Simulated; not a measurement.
# Magnetic order in a calculation of KCrO₂

KCrO₂ (space group R3̄m, No. 166). Collinear spins, LDA+U. Arrows show the moments; their direction in space is only a way to draw them. Other atoms are drawn small. Thin lines mark a cell that repeats in the calculation.

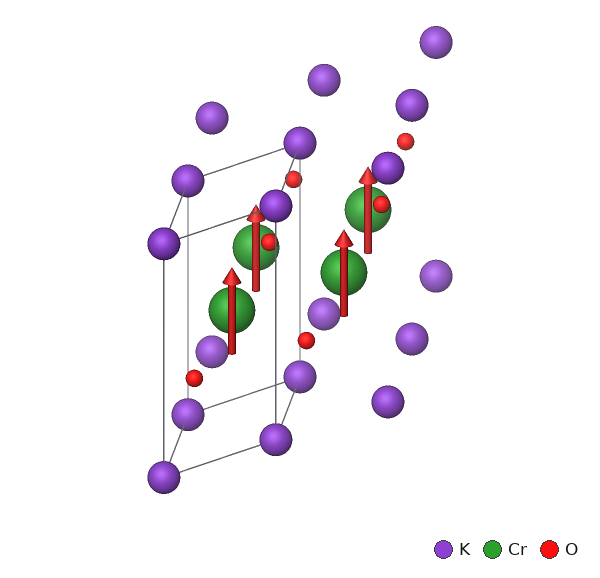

The Cr atoms carry 2.53 μB each, as the program attributes them to the atoms. The cell that ran holds one such atom, so the moments of all Cr atoms are parallel by construction. Whether this order is the lowest in energy takes runs of other orders to tell.

The run (SCF, LDA+U, spin-polarised, KCrO2, 4 atoms, k-mesh 10×10×10, cutoff 420 eV) took 6.9 s on 2 threads of Arm Neoverse V2, shared host.
